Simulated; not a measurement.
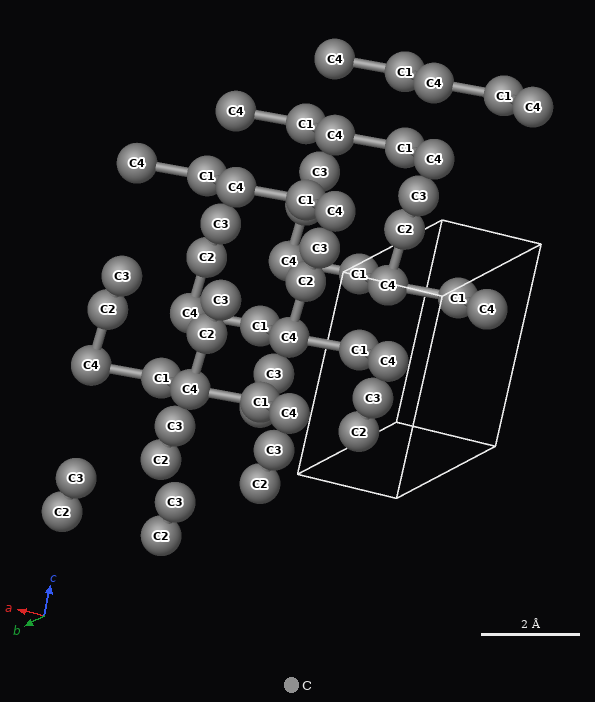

**Figure 1.** The structure as given in the input (ball-and-stick view of the cell of the calculation, repeated 2 × 3 × 2, seen at an oblique angle; atoms are numbered from 1 in the order of the input).

**Single-point calculation of C**

System: C (P1, 4 atoms in the cell).
Method: DFT LDA, scalar-relativistic, plane waves, PAW, no spin polarisation.

The structure derives from an entry of the Crystallography Open Database. It belongs to a series of runs on one base structure; here: all atoms moved at random, sigma 0.4 A a component. Figures and captions count atoms from 1; the log counts them from 0 in places.

The input
```yaml
crystal:
  lattice:
    - [1.222512731, -2.1174541629, 0.0]
    - [1.222512731, 0.7058180543, 3.305997928]
    - [-3.6675381929, -2.1174541629, 0.0]
  atoms:
    - { symbol: C, position: [0.4348052163, 0.2895988129, 0.7565054508] }
    - { symbol: C, position: [0.8646564621, 0.5685436578, 0.1166295895] }
    - { symbol: C, position: [0.7150067853, 0.6738848696, 0.3269727599] }
    - { symbol: C, position: [0.9855315363, 0.4679726596, 0.7998921998] }
basis:
  ecutwfc: 420
kpoints:
  mp_grid: { grid: [10, 8, 6] }
hamiltonian:
  xc: lda
scf:
  occupations: { method: gaussian, width: 0.05 }
output:
  forces: true
  stress: true
  eigenvalues: true
```

Machine: 2 threads of Intel Xeon @ 2.50GHz (Skylake/Cascade Lake), 192 GiB of memory available, shared host.

Run as:
```bash
dft run input.yaml --threads 2 --pin off --max-ram 5120MiB --backend cpu --events-out ev --progress --plain --runs-dir out
```

Output
```
Engine: dft, x86_64-unknown-linux-gnu
Pseudopotentials: kind: paw
Pseudopotential: C, paw, valence charge 4, recommended cutoff 420 eV (normal), C.paw
Functional definition: SPW92
  exchange = slater_x
  correlation = pw_c
Crystal: 4 atoms, lattice volume = 34.232 Å³
Basis set: ecut = 420 eV, 671 PW (Γ)
Bands: 12, of which v1, the nominal top of the filled ones, is band 8 counted from 1 (7 counted from 0)
Symmetry: 1 space group operations
Space group: P1 (ITA 1), of the structure as read, at distance tolerance 3.2e-5 Å
k-points: 244 of 480 (time reversal used)
Non-local potential: C, projectors of the file, l = 0: 2, l = 1: 2, l = 2: 1
PAW form: soft (Blöchl's): semilocal exchange-correlation on the pseudo side does not see the compensation charge
PAW frozen core: C, regenerated for the run's functional, and the local potential with it (the file was generated under x = pbe(κ = 0.804, μ = 0.2195149727645171), c = pbe(β = 0.06672455060314922))
PAW one-centre angular grid: C, 110 points (default); XC on 64 Gauss nodes
Initial density: superposition of atomic densities (neutral atoms: chi_scale 0, normalization atom), corrected by the library's trained network
Initial wavefunctions: pseudopotential atomic-orbital guess
Functional: x = slater, c = lda
SCF iter   1: F=—  HF=-950.924280 eV  |F-HF|=—  |Δ(HF+E_count)|=         —  Δρ=4.95e-2  dr2=1.21e0  ethr=1.77e-3  ⟨swp⟩=5.9  Hψ=17562  notcnv=0
preconditioner: auto → LDOS  [metal: Δε(μ)=0.017 eV  Ē_g=14.065 eV  σ=0.050 eV  W_gap=0.18  n_scr=6 (ndim 8)  ℏωp=25.4 eV  f_vac=0.023  D(μ)=0.59/eV (n_scr^D=2)  β→1.0]
SCF iter   2: F=—  HF=-950.775184 eV  |F-HF|=—  |Δ(HF+E_count)|=   1.49e-1  Δρ=4.02e-2  dr2=7.80e-1  ethr=1.77e-3  ⟨swp⟩=3.0  Hψ=8268  notcnv=0  defer=1
SCF iter   3: F=—  HF=-950.636251 eV  |F-HF|=—  |Δ(HF+E_count)|=   1.39e-1  Δρ=5.96e-3  dr2=1.29e-2  ethr=1.77e-3  ⟨swp⟩=2.7  Hψ=6333  notcnv=0  defer=7
SCF iter   4: F=—  HF=-950.633438 eV  |F-HF|=—  |Δ(HF+E_count)|=   2.81e-3  Δρ=1.96e-3  dr2=8.17e-4  ethr=8.06e-5  ⟨swp⟩=2.6  Hψ=5800  notcnv=0  defer=6
SCF iter   5: F=—  HF=-950.633244 eV  |F-HF|=—  |Δ(HF+E_count)|=   1.94e-4  Δρ=5.82e-4  dr2=1.08e-4  ethr=5.10e-6  ⟨swp⟩=2.7  Hψ=4717  notcnv=0  defer=6
SCF iter   6: F=—  HF=-950.633227 eV  |F-HF|=—  |Δ(HF+E_count)|=   1.74e-5  Δρ=1.67e-4  dr2=6.91e-6  ethr=6.76e-7  ⟨swp⟩=2.6  Hψ=4430  notcnv=0  defer=6
SCF iter   7: F=—  HF=-950.633227 eV  |F-HF|=—  |Δ(HF+E_count)|=   6.76e-8  Δρ=3.17e-5  dr2=3.10e-7  ethr=4.32e-8  ⟨swp⟩=2.1  Hψ=4107  notcnv=0  defer=6
SCF iter   8: F=-950.633227 eV  HF=-950.633227 eV  |F-HF|=3.32e-9  |Δ(HF+E_count)|=   4.66e-8  Δρ=4.97e-6  dr2=6.35e-9  ethr=6.25e-10  ⟨swp⟩=5.8  Hψ=13205  notcnv=0
SCF 1 converged in 8 iterations: F = -950.633227 eV  dr2 = 6.35e-9
  greatest PAW one-centre occupation: 0.841 electrons in one spin orbital (limit 2), on the C atom at site 1 (counted from 0), in its partial waves of l = 1
```

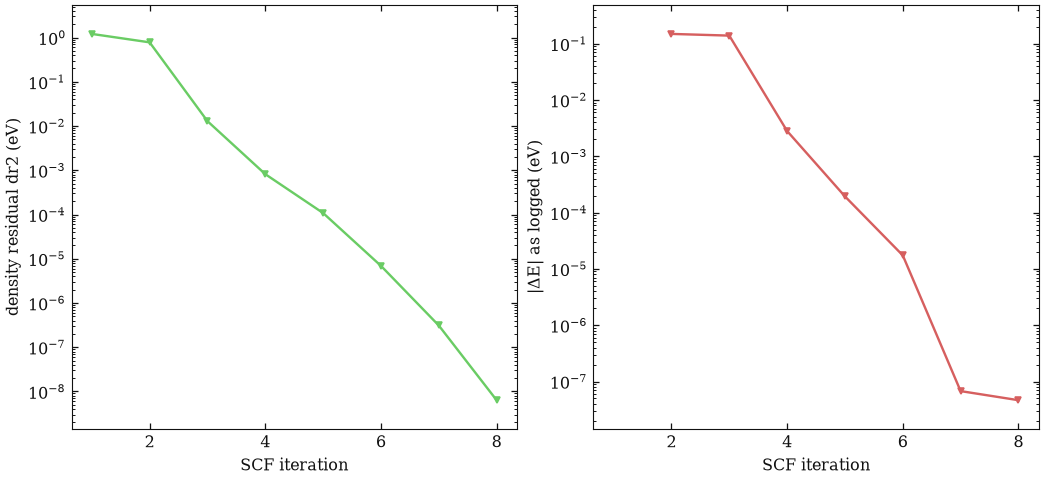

**Figure 2.** Convergence of the self-consistent field: density residual dr2 and size of the energy change against the SCF iteration. The residual falls at every step.

```
SCF converged after 8 iterations
Free energy (F): -950.633227 eV
Harris-Foulkes:  -950.633227 eV  (|F-HF|=3.32e-9)
Internal energy: -950.632100 eV  (E = F + TS)
E sigma→0 (E₀):  -950.632664 eV
Entropy (-TS):   -0.001126 eV (-0.282 meV/atom)
Fermi energy:    5.837756 eV
--- Per-component energies (eV) ---
  E_band       = -40.149820
  E_kinetic    = 392.265643
  E_local      = -705.495409  (includes V_loc(G=0)·N_el)
  E_nonlocal   = 136.863641
  E_hartree    = 207.637098
  E_xc         = -194.316263
  E_vxc        = -241.483970  (∫ρ·V_xc dr)
  E_paw        = -373.586816  (= ΣΔE_a)
  E_vpaw       = -37.573098  (= ΣTr[D̂ρ^β])
  E_aug_tail   = 0.000046  (compensation charges beyond the density's cutoff)
  E_ewald      = -414.251370
  E_core_change = 0.251330  (= ΣΔE_core)
  E_smearing   = -0.001126  (= −TS)
  E_closure    = 0.000000  (closes the sum)
  Σ components = -950.633227   (vs F -950.633227, Δ=0.00e0)
--- Forces (eV/Å), atoms counted from 1 ---
  atom   1  C      8.20801517    -5.34397471    -4.41489270
  atom   2  C     65.66952883     4.62451301   -25.91023675
  atom   3  C    -75.84304510    -6.42920012    33.07797031
  atom   4  C      1.96553645     7.14854549    -2.75293775
  max |Σ_I F_I| component: 1.16e-4 eV/Å
--- Stress (GPa, compression-positive) ---
      348.312228      15.402892    -147.782986
       15.402890      54.748014     -11.088015
     -147.782981     -11.088013      56.764835
  P = ⅓ Tr σ = 153.2750 GPa (1532.750 kbar)
--- Band table (eV; the first three rows and the last of 244) ---
  k-point 0: bands = ["-14.2893", "-8.4311", "-4.4330", "-1.2440", "-0.9664", "1.7192", "2.8169", "5.5992", "8.4540", "9.4287", "12.7453", "14.1953"]
  k-point 1: bands = ["-14.2357", "-8.6994", "-4.1391", "-1.3082", "-1.1772", "2.1538", "3.0008", "5.4579", "8.2645", "9.4324", "12.8717", "14.0190"]
  k-point 2: bands = ["-14.1211", "-9.1714", "-3.6179", "-1.5804", "-1.3386", "2.8712", "3.5606", "5.1018", "8.0164", "9.1681", "12.5861", "14.3638"]
  k-point 243: bands = ["-10.6255", "-9.3170", "-6.7597", "-2.0109", "-0.1517", "0.6549", "2.5913", "4.1588", "6.0715", "7.7190", "14.3869", "15.6250"]
```

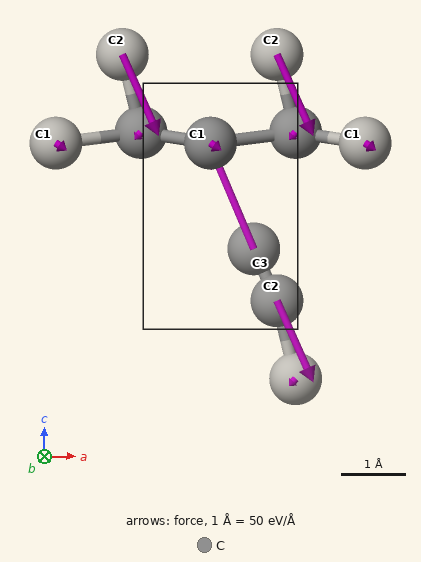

**Figure 3.** Forces on the atoms as pink arrows (ball-and-stick view of the cell of the calculation, along the b axis; neighbours outside the cell are drawn fainter; atoms are numbered from 1 in the order of the input). The largest act on C3 (82.99 eV/Å); C2 (70.75 eV/Å). The geometry is not a stationary point of this energy.

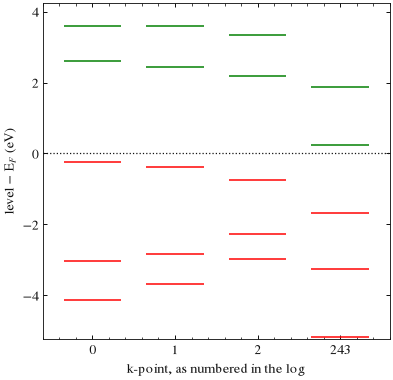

**Figure 4.** Kohn–Sham levels near the Fermi level (dotted) at the few k-points that the log prints; levels within 0.02 eV of each other stand side by side. The system is metallic on the full mesh.

Results in brief

| quantity | value |
| --- | --- |
| outcome | converged |
| space group (tolerance 0.01 Å) | P1 (1) |
| electrons treated | 16 |
| free energy | −950.6332 eV |
| Fermi energy | 5.838 eV |
| gap on the k-point mesh | none (metallic) |
| pressure | 153.28 GPa |
| largest force (length of the vector) | 82.992 eV/Å |
| wall time | 9 s (CPU time 17 s) |
| peak memory | 0.44 GiB |
